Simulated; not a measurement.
**Ti (Im-3m) as a conductor: channels at the Fermi level**

Is Ti (Im-3m) a good ballistic conductor along one low-index direction?

Method: plane-wave DFT, PBE, norm-conserving files; ballistic transport by layer matching (Landauer), zero bias.

This is not the structure that Ti takes at ambient pressure and room temperature (hexagonal, No. 194); it is a model or a phase of other conditions.

**1. Starting point**

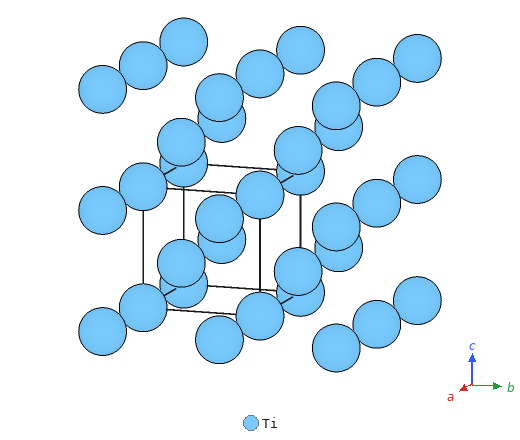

The cell as given, slightly off an axis (titanium blue). 2×2×2 cells are drawn. This picture shows the conventional cell, with its axes. Some periodic images of atoms are drawn too.

**2. The bulk crystal**

A single point of the primitive cell comes first: the pressure and the density of states show where the cell and the Fermi level stand, and the states by energy give velocity sums over the whole Fermi surface.

Input file input.yaml:

```yaml
crystal:
  lattice:
    - [-1.641, 1.641, 1.641]
    - [1.641, -1.641, 1.641]
    - [1.641, 1.641, -1.641]
  atoms:
    - { symbol: Ti, position: [0.0, 0.0, 0.0] }
hamiltonian:
  xc: pbe
  pseudopotentials: { kind: nc }
scf:
  occupations: { method: fermi_dirac, width: 0.05 }
kpoints:
  mp_grid: { grid: [17, 17, 17] }
output:
  states_by_energy: { minimum_broadening: 0.025 }
  dos: { projected: false, e_range: [-8, 6], de: 0.05 }
  forces: true
  stress: true
  write_potential: true
  write_density: true
  volumetric_format: npy
  elf: true
```

On the command line:

```
$ dft run input.yaml --threads 2 --pin off --max-ram 4096MiB --backend cpu --events-out ev --progress --plain --runs-dir out
```

Numbers of over 12 decimals in the logs are rounded to 6 here.

Log:

```text
Engine: dft, aarch64-unknown-linux-gnu
Pseudopotentials: kind: nc
Pseudopotential: Ti, nc, valence charge 12, recommended cutoff 1155 eV (normal), Ti.nc.paw
Functional definition: PBE
  parameter kappa = 0.804
  parameter beta = 0.066725
  exchange = pbe_x(kappa = kappa, mu = beta*pi^2/3)
  correlation = pbe_c(beta = beta)
Crystal: 1 atoms, lattice volume = 17.676 Å³
Basis set: ecut = 1155 eV, 1553 PW (Γ), exchange–correlation on 64×64×64 points (8 copies of the dense FFT grid, shifted against one another)
Bands: 10, of which v1, the nominal top of the filled ones, is band 6 counted from 1 (5 counted from 0)
Symmetry: 48 space group operations
Space group: Im-3m (ITA 229), of the structure as read, at distance tolerance 2.6e-5 Å
k-points: 165 of 4913
Non-local potential: Ti, projectors of the file, l = 0: 2, l = 1: 2, l = 2: 2
Initial density: superposition of atomic densities (chi_scale 0.1, normalization cell)
Initial wavefunctions: pseudopotential atomic-orbital guess
Functional: x = pbe(κ = 0.804, μ = 0.219515), c = pbe(β = 0.066725)
SCF iter   1: F=—  HF=-1618.387000 eV  |F-HF|=—  |Δ(HF+E_count)|=         —  Δρ=5.37e-2  dr2=5.49e-1  ethr=3.10e-3  ⟨swp⟩=6.6  Hψ=10938  notcnv=0
preconditioner: auto → none  [metal: Δε(μ)=0.001 eV  Ē_g=4.415 eV  σ=0.050 eV  W_gap=0.01  n_scr=0 (ndim 8)  ℏωp=17.7 eV  f_vac=0.000  D(μ)=2.37/eV (n_scr^D=42)]
SCF iter   2: F=—  HF=-1618.239591 eV  |F-HF|=—  |Δ(HF+E_count)|=   1.47e-1  Δρ=2.18e-2  dr2=5.10e-2  ethr=3.10e-3  ⟨swp⟩=4.0  Hψ=5230  notcnv=0
SCF iter   3: F=—  HF=-1618.223224 eV  |F-HF|=—  |Δ(HF+E_count)|=   1.64e-2  Δρ=4.69e-3  dr2=1.90e-3  ethr=4.25e-4  ⟨swp⟩=4.0  Hψ=4065  notcnv=0
SCF iter   4: F=—  HF=-1618.223208 eV  |F-HF|=—  |Δ(HF+E_count)|=   1.60e-5  Δρ=7.09e-4  dr2=3.42e-5  ethr=1.58e-5  ⟨swp⟩=2.4  Hψ=2206  notcnv=0
SCF iter   5: F=—  HF=-1618.223200 eV  |F-HF|=—  |Δ(HF+E_count)|=   7.27e-6  Δρ=9.89e-5  dr2=1.32e-6  ethr=2.85e-7  ⟨swp⟩=3.3  Hψ=3021  notcnv=0
SCF iter   6: F=-1618.223200 eV  HF=-1618.223200 eV  |F-HF|=2.04e-8  |Δ(HF+E_count)|=   3.88e-7  Δρ=1.71e-5  dr2=2.69e-8  ethr=8.33e-10  ⟨swp⟩=14.7  Hψ=14262  notcnv=0
SCF 1 converged in 6 iterations: F = -1618.223200 eV  dr2 = 2.69e-8
NSCF: frozen V_eff on 8 k-points
SCF converged after 6 iterations
Free energy (F): -1618.223200 eV
Harris-Foulkes:  -1618.223200 eV  (|F-HF|=2.04e-8)
Internal energy: -1618.203814 eV  (E = F + TS)
E sigma→0 (E₀):  -1618.213507 eV
Entropy (-TS):   -0.019386 eV (-19.386 meV/atom)
Fermi energy:    12.854982 eV
--- Per-component energies (eV) ---
  E_band       = -160.355203
  E_kinetic    = 650.240988
  E_local      = -1224.836100  (includes V_loc(G=0)·N_el)
  E_nonlocal   = 8.052158
  E_hartree    = 335.918850
  E_xc         = -237.956204
  E_vxc        = -265.655352  (∫ρ·V_xc dr)
  E_ewald      = -1149.623506
  E_smearing   = -0.019386  (= −TS)
  E_closure    = -0.000000  (closes the sum)
  Σ components = -1618.223200   (vs F -1618.223200, Δ=0.00e0)
--- Forces (eV/Å), atoms counted from 1 ---
  atom   1  Ti    -0.00000000     0.00000000    -0.00000000
  max |Σ_I F_I| component: 2.47e-31 eV/Å
--- Stress (GPa, compression-positive) ---
       -2.422792      -0.000000      -0.000000
       -0.000000      -2.422792       0.000000
       -0.000000       0.000000      -2.422792
  P = ⅓ Tr σ = -2.4228 GPa (-24.228 kbar)
--- Band table (eV; the first three rows and the last of 165) ---
  k-point 0: bands = ["-43.6839", "-19.5758", "-19.5758", "-19.5758", "6.9577", "13.8329", "13.8329", "13.8329", "15.5574", "15.5574"]
  k-point 1: bands = ["-43.6798", "-19.5982", "-19.5827", "-19.5759", "7.0742", "13.7798", "13.8186", "13.9173", "15.4949", "15.5605"]
  k-point 2: bands = ["-43.6680", "-19.6620", "-19.6025", "-19.5763", "7.4147", "13.6312", "13.7537", "14.1649", "15.3569", "15.5723"]
  k-point 164: bands = ["-43.4756", "-20.0149", "-20.0107", "-20.0107", "10.8329", "10.8372", "16.5882", "16.5882", "16.6741", "20.8309"]
```

Wall time 1.9 min (2 threads of Arm Neoverse N1, shared host); peak memory 0.69 GiB.

This step gave:

```
free energy             : -1618.2232 eV
energy at zero smearing : -1618.2135 eV
Fermi energy            : 12.85 eV
pressure                : -2.423 GPa
```

The density of states has structure finer than the step of the table below, so its rows give means over 0.5 eV, whole bins alone (the curve runs from -8 to 2.4 eV). Peaks (eV: height): -1.55: 1.65, -0.35: 2.81, 0.20: 2.85.

Cut short of the highest computed levels, where the bands run out. The density of states by energy, zero at the Fermi level; means over each step:

```csv
energy (eV),density of states (states/eV a cell)
-6.5,0
-6.0,0.00458
-5.5,0.0559
-5.0,0.0957
-4.5,0.132
-4.0,0.174
-3.5,0.229
-3.0,0.320
-2.5,0.609
-2.0,0.993
-1.5,1.30
-1.0,0.697
-0.5,2.15
0.0,2.45
0.5,1.81
1.0,0.659
1.5,0.530
2.0,1.42
```

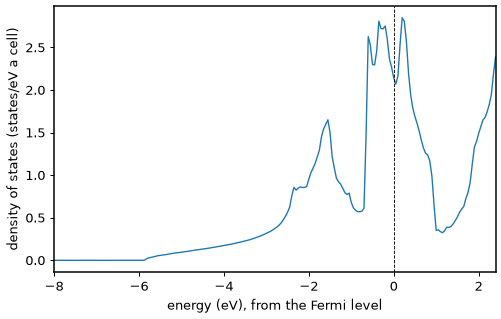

Density of states, plotted against energy.

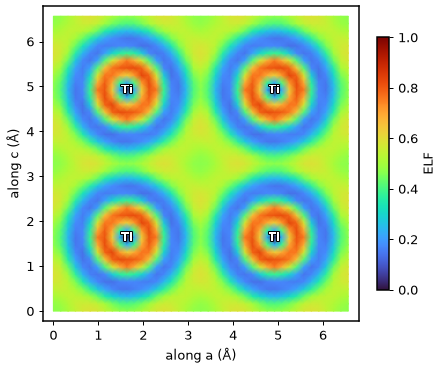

ELF in the ac plane of the conventional cell at fractional y = 0.000, with atoms of Ti within 0.2 Å of it. It is the smooth field of the valence electrons, not physical close to the nuclei. The map starts off the cell's origin, so that atoms lie inside it.

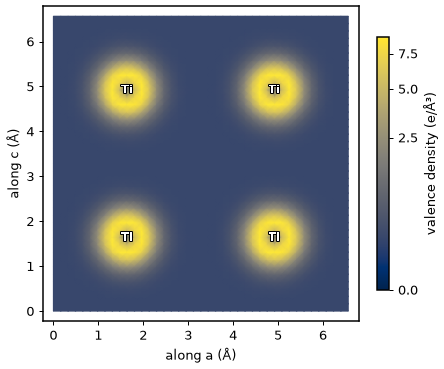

Valence density in the ac plane of the conventional cell at fractional y = 0.000, with atoms of Ti within 0.2 Å of it. It is the smooth field of the valence electrons, not physical close to the nuclei. The map starts off the cell's origin, so that atoms lie inside it. The colour scale is stretched toward low values.

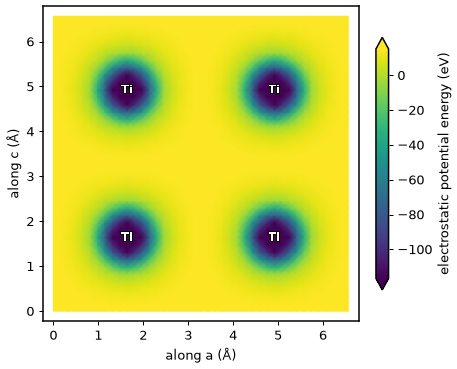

Electrostatic potential energy in the ac plane of the conventional cell at fractional y = 0.000, with atoms of Ti within 0.2 Å of it. With pseudopotentials it is smooth inside the atoms' cores, unlike the true potential. The map starts off the cell's origin, so that atoms lie inside it.

The pressure of -2.4 GPa shows that this functional would shrink the cell, by an amount that the stiffness sets; the lattice is kept as given.

**3. Current along the normal of (100)**

System of this step: Ti. Symmetry: Im-3m, No. 229, cubic system. The conventional cell has a = 3.282 Å, b = 3.282 Å, c = 3.282 Å, α = 90.00°, β = 90.00°, γ = 90.00°. Nearest to Ti lie 8 Ti at 2.84 Å. built on the (1 0 0) plane.

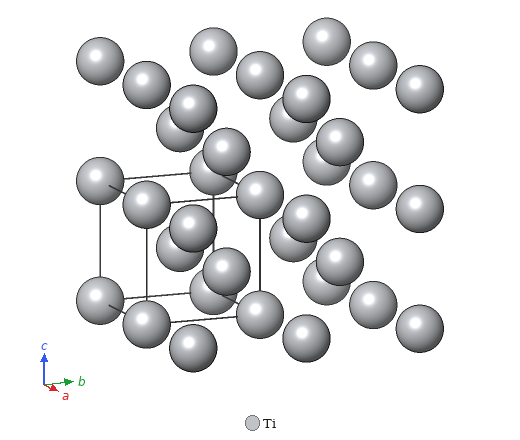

The cell of this step (titanium light grey). 2×2×2 cells are drawn. Some periodic images of atoms are drawn too.

input.yaml, the sections that differ from step 2:

```yaml
crystal:
  lattice:
    - [3.282, 0.0, 0.0]
    - [0.0, 3.282, 0.0]
    - [0.0, 0.0, 3.282]
  atoms:
    - { symbol: Ti, position: [0.0, 0.0, 0.0] }
    - { symbol: Ti, position: [0.5, 0.5, 0.5] }
kpoints:
  mp_grid: { grid: [12, 12, 12] }
output:
  transmission:
    leads: [[0, 0]]
    kmesh: [26, 26]
    e_range: [-0.27, 0.27]
    de: 0.036
# hamiltonian, scf: as in step 2
```

Log:

```text
[...]
Crystal: 2 atoms, lattice volume = 35.352 Å³
Basis set: ecut = 1155 eV, 3119 PW (Γ)
Bands: 16, of which v1, the nominal top of the filled ones, is band 12 counted from 1 (11 counted from 0)
Symmetry: 96 space group operations
[...]
k-points: 84 of 1728
[...]
SCF iter   1: F=—  HF=-3236.774202 eV  |F-HF|=—  |Δ(HF+E_count)|=         —  Δρ=5.38e-2  dr2=1.10e0  ethr=3.10e-3  ⟨swp⟩=5.4  Hψ=6575  notcnv=0
[...]
SCF iter   6: F=-3236.445505 eV  HF=-3236.445505 eV  |F-HF|=1.68e-9  |Δ(HF+E_count)|=   5.60e-7  Δρ=4.32e-6  dr2=2.52e-9  ethr=4.17e-10  ⟨swp⟩=7.0  Hψ=6051  notcnv=0
SCF 1 converged in 6 iterations: F = -3236.445505 eV  dr2 = 2.52e-9
transmission: 77 of 735 steps passed
transmission: 147 of 735 steps passed
[...]
transmission: 735 of 735 steps passed
SCF converged after 6 iterations
Free energy (F): -3236.445505 eV
[...]
Internal energy: -3236.406322 eV  (E = F + TS)
E sigma→0 (E₀):  -3236.425914 eV
Entropy (-TS):   -0.039182 eV (-19.591 meV/atom)
Fermi energy:    12.857363 eV
[...]
--- Band table (eV; the first three rows and the last of 84) ---
  k-point 0: bands = [... 8 lower, 6.9578, 10.8048, 10.8048, 13.8333, 13.8333, 13.8333, 15.5576, 15.5576]
  k-point 1: bands = [... 8 lower, 7.0747, 10.8603, 10.8699, 13.8217, 13.8217, 13.8764, 15.4565, 15.5949]
  k-point 2: bands = [... 8 lower, 7.4176, 10.9992, 11.0633, 13.7967, 13.7967, 14.0036, 15.1649, 15.6992]
  k-point 83: bands = [... 8 lower, 12.2499, 12.2499, 12.2499, 12.2499, 12.2499, 12.2499, 15.9436, 15.9436]
--- Transmission ---
  basis      : 261 plane waves across, 7 finite elements along
  points     : 105, standing for a mesh of 26 x 26
  filling    : by the input's occupations and mesh, since the crystals that have channels conduct as metals do. If one of these is a semiconductor, that mesh has misplaced its level
  energies   : 16 from -0.270000 to 0.270000 eV about the Fermi level, 0.036000 eV apart; the leads are filled to 0.000000 eV, and channels, transmission and decay are at 0.018000 eV
  crystal 0  : Ti2, at the sites [0, 0], period 3.2820 Å: whole cells are its period
    offset         : up to 0.0000 Å between an atom of the period and one for which it stands
    filled         : 2.3 meV over the level at which it is neutral
    channels       : 2.288462e0 a spin
    conductance    : 1.6331e15 S/m² at 300 K; may be off by some 0.0 % by where its bands' edges are placed, 4.0 % from the k-mesh, 0.0 % from the distance to neutral
    slowest decay  : 0.0650 /Å at (0.5000, 0.0769)
```

Elapsed: 39 min, on 2 threads; peak memory 0.6 GiB; 76 min of CPU time.

Numbers from this step:

```yaml
free_energy: -3236.4455 eV
energy_at_zero_smearing: -3236.4259 eV
fermi_energy: 12.86 eV
cell_area: 10.77 Å²
ballistic_conductance_of_the_lead: 1.63e15 S/m²
estimated_errors_of_the_lead_s_conductance: 0, 4, 0 % (band edges, k-mesh, distance from neutral)
lead_conductance_per_cell: 2.270 G₀
```

Per spin. The open channels, zone mean, lead by energy, zero at the Fermi level:

```csv
energy (eV),"open channels, zone mean, lead"
-0.270,2.28
-0.234,2.31
-0.198,2.30
-0.162,2.29
-0.126,2.39
-0.090,2.34
-0.054,2.29
-0.018,2.29
0.018,2.29
0.054,2.23
0.090,2.31
0.126,2.53
0.162,2.61
0.198,2.66
0.234,2.67
0.270,2.58
```

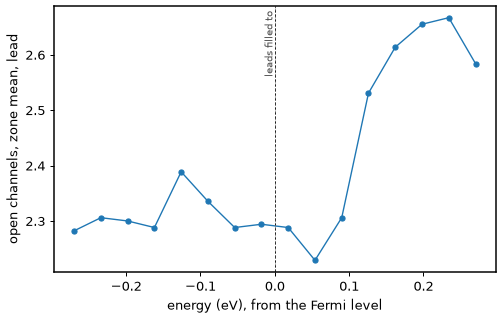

Open channels, zone mean, lead, plotted against energy.

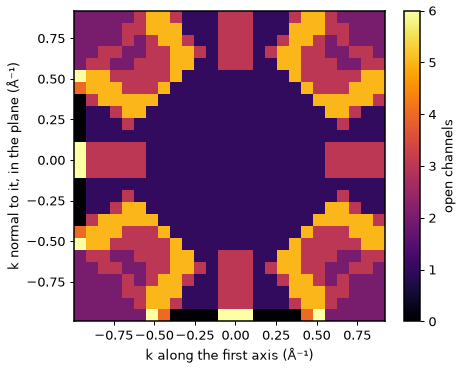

Open channels over k1 and k2. At -0.0180 eV from the Fermi level (the log's summary may quote the solved energy on the other side of it).

K parallel (0, 0); listed up to 1.5 Å⁻¹. Table of Im kz of the slowest decaying states by energy, zero at the Fermi level:

```csv
energy (eV),decay 1 (Å⁻¹),decay 2 (Å⁻¹),decay 3 (Å⁻¹),decay 4 (Å⁻¹)
-0.270,0.408,0.770,0.818,1.08
-0.234,0.411,0.762,0.807,1.08
-0.198,0.413,0.753,0.796,1.07
-0.162,0.415,0.745,0.785,1.07
-0.126,0.418,0.736,0.773,1.06
-0.090,0.420,0.727,0.761,1.06
-0.054,0.422,0.718,0.749,1.05
-0.018,0.424,0.708,0.737,1.05
0.018,0.426,0.698,0.724,1.04
0.054,0.428,0.689,0.711,1.04
0.090,0.430,0.678,0.698,1.03
0.126,0.432,0.668,0.685,1.03
0.162,0.434,0.657,0.671,1.02
0.198,0.435,0.646,0.657,1.01
0.234,0.437,0.634,0.642,1.01
0.270,0.439,0.622,0.627,1.00
```

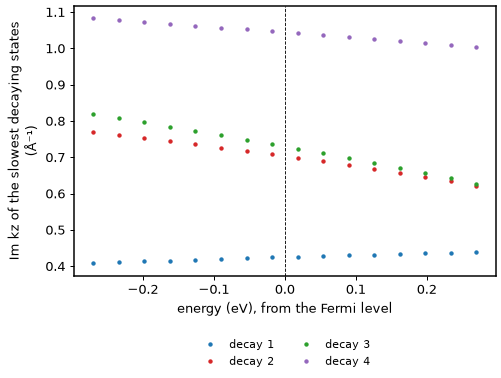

Im kz of the slowest decaying states against energy.

The program's largest error estimate for it is 4 %, from the k-mesh.

By hand: G/A = G0 N/A = 7.748×10⁻⁵ S × 2.270 / 10.77×10⁻²⁰ m² = 1.63×10¹⁵ S/m², with N the thermal mean of the channels per spin.

**4. Current along the normal of (110)**

The cell is set up so that its first two vectors span the (110) plane. A perfect crystal passes every channel, so the count of right-moving states at the Fermi level is the result.

This run holds the same structure in another cell (a 3.282 → 2.842 Å, b 3.282 → 2.842 Å, c 3.282 → 4.641 Å, γ 90.0 → 109.5°).

input.yaml, the sections that differ from step 3:

```yaml
crystal:
  lattice:
    - [2.8422953752, 0.0, 0.0]
    - [-0.9474317917, 2.6797417786, 0.0]
    - [0.0, 0.0, 4.6414489117]
  atoms:
    - { symbol: Ti, position: [0.0, 0.0, 0.0] }
    - { symbol: Ti, position: [0.5, 0.5, 0.5] }
kpoints:
  mp_grid: { grid: [15, 15, 9] }
output:
  transmission:
    leads: [[0, 0]]
    kmesh: [30, 30]
    e_range: [-0.27, 0.27]
    de: 0.036
# hamiltonian, scf: as in step 3
```

Log:

```text
Engine: dft, aarch64-unknown-linux-gnu
Pseudopotentials: kind: nc
Pseudopotential: Ti, nc, valence charge 12, recommended cutoff 1155 eV (normal), Ti.nc.paw
Functional definition: PBE
  parameter kappa = 0.804
  parameter beta = 0.066725
  exchange = pbe_x(kappa = kappa, mu = beta*pi^2/3)
  correlation = pbe_c(beta = beta)
Crystal: 2 atoms, lattice volume = 35.352 Å³
Basis set: ecut = 1155 eV, 3137 PW (Γ)
Bands: 16, of which v1, the nominal top of the filled ones, is band 12 counted from 1 (11 counted from 0)
Symmetry: 16 space group operations
Space group: Im-3m (ITA 229), of the structure as read, at distance tolerance 3.3e-5 Å
k-points: 320 of 2025
Non-local potential: Ti, projectors of the file, l = 0: 2, l = 1: 2, l = 2: 2
Initial density: superposition of atomic densities (chi_scale 0.1, normalization cell)
Initial wavefunctions: pseudopotential atomic-orbital guess
Functional: x = pbe(κ = 0.804, μ = 0.219515), c = pbe(β = 0.066725)
SCF iter   1: F=—  HF=-3236.773968 eV  |F-HF|=—  |Δ(HF+E_count)|=         —  Δρ=5.38e-2  dr2=1.10e0  ethr=3.10e-3  ⟨swp⟩=5.4  Hψ=25085  notcnv=0
preconditioner: auto → none  [metal: Δε(μ)=0.004 eV  Ē_g=3.132 eV  σ=0.050 eV  W_gap=0.02  n_scr=6 (ndim 8)  ℏωp=17.7 eV  f_vac=0.000  D(μ)=4.63/eV (n_scr^D=70)  sad-step TF]
SCF iter   2: F=—  HF=-3236.472377 eV  |F-HF|=—  |Δ(HF+E_count)|=   3.02e-1  Δρ=1.67e-2  dr2=1.18e-1  ethr=3.10e-3  ⟨swp⟩=3.8  Hψ=12413  notcnv=0
SCF iter   3: F=—  HF=-3236.445880 eV  |F-HF|=—  |Δ(HF+E_count)|=   2.65e-2  Δρ=4.87e-3  dr2=3.36e-3  ethr=4.90e-4  ⟨swp⟩=3.7  Hψ=10695  notcnv=0
SCF iter   4: F=—  HF=-3236.445747 eV  |F-HF|=—  |Δ(HF+E_count)|=   1.34e-4  Δρ=4.19e-4  dr2=3.89e-5  ethr=1.40e-5  ⟨swp⟩=2.5  Hψ=8369  notcnv=0
SCF iter   5: F=—  HF=-3236.445732 eV  |F-HF|=—  |Δ(HF+E_count)|=   1.48e-5  Δρ=7.77e-5  dr2=9.14e-7  ethr=1.62e-7  ⟨swp⟩=3.3  Hψ=10220  notcnv=0
SCF iter   6: F=-3236.445732 eV  HF=-3236.445732 eV  |F-HF|=1.58e-8  |Δ(HF+E_count)|=   3.04e-7  Δρ=1.42e-5  dr2=2.62e-8  ethr=4.17e-10  ⟨swp⟩=6.6  Hψ=22175  notcnv=0
SCF 1 converged in 6 iterations: F = -3236.445732 eV  dr2 = 2.62e-8
transmission: 300 of 2892 steps passed
transmission: 588 of 2892 steps passed
[...]
transmission: 1740 of 2892 steps passed
WARN: the run was ended behind the SCF: a stop after 1920 completed steps of the transmission. The result of record stands; what else was asked for is given out only as far as it was finished by then, or is formed of that. The run will not end as completed
SCF converged after 6 iterations
Free energy (F): -3236.445732 eV
Harris-Foulkes:  -3236.445732 eV  (|F-HF|=1.58e-8)
Internal energy: -3236.406179 eV  (E = F + TS)
E sigma→0 (E₀):  -3236.425955 eV
Entropy (-TS):   -0.039552 eV (-19.776 meV/atom)
Fermi energy:    12.857616 eV
--- Per-component energies (eV) ---
  E_band       = -320.701238
  E_kinetic    = 1300.515944
  E_local      = -2449.713840  (includes V_loc(G=0)·N_el)
  E_nonlocal   = 16.092900
  E_hartree    = 671.862183
  E_xc         = -475.916353
  E_vxc        = -531.315835  (∫ρ·V_xc dr)
  E_ewald      = -2299.247012
  E_smearing   = -0.039552  (= −TS)
  E_closure    = 0.000000  (closes the sum)
  Σ components = -3236.445732   (vs F -3236.445732, Δ=0.00e0)
--- Band table (eV; the first three rows and the last of 320) ---
  k-point 0: bands = [... 8 lower, 6.9577, 10.4473, 12.4778, 13.8330, 13.8331, 13.8336, 13.9288, 15.5430]
  k-point 1: bands = [... 8 lower, 7.0617, 10.3992, 12.5134, 13.7376, 13.7856, 13.8204, 13.9089, 15.5019]
  k-point 2: bands = [... 8 lower, 7.3666, 10.2048, 12.6174, 13.3755, 13.6518, 13.7649, 14.1304, 15.3732]
  k-point 319: bands = [... 8 lower, 11.2827, 11.3394, 11.6414, 12.0717, 13.7543, 14.4000, 14.6509, 14.8308]
Error: SIGTERM received: cancelled by the caller after 1920 completed steps of the transmission, in an analysis behind the self-consistent cycle: that cycle's result was reported, and what else the deck asks for behind it is given out only as far as it was finished by then, or is formed of that: a resume of the run directory makes the rest
```

Wall time 48 min (2 threads); peak memory 0.66 GiB.

The run was cut off at the time limit after its SCF cycle had converged; no result of it is taken.

The program's message: “Error: SIGTERM received: cancelled by the caller after 1920 completed steps of the transmission, in an analysis behind the self-consistent cycle: that cycle's result was reported, and what else the de …”

(Continued in part 2 of 2.)

[Logs are printed without paths, hosts, clocks, repeated set-up lines and the standing remarks that a program may print on its own settings, such as how far it seeks lower states.]

[Hosts, paths, dates, database ids (printed as entryN), source tags and the programs' standing remarks are cut or masked in the printed files.]
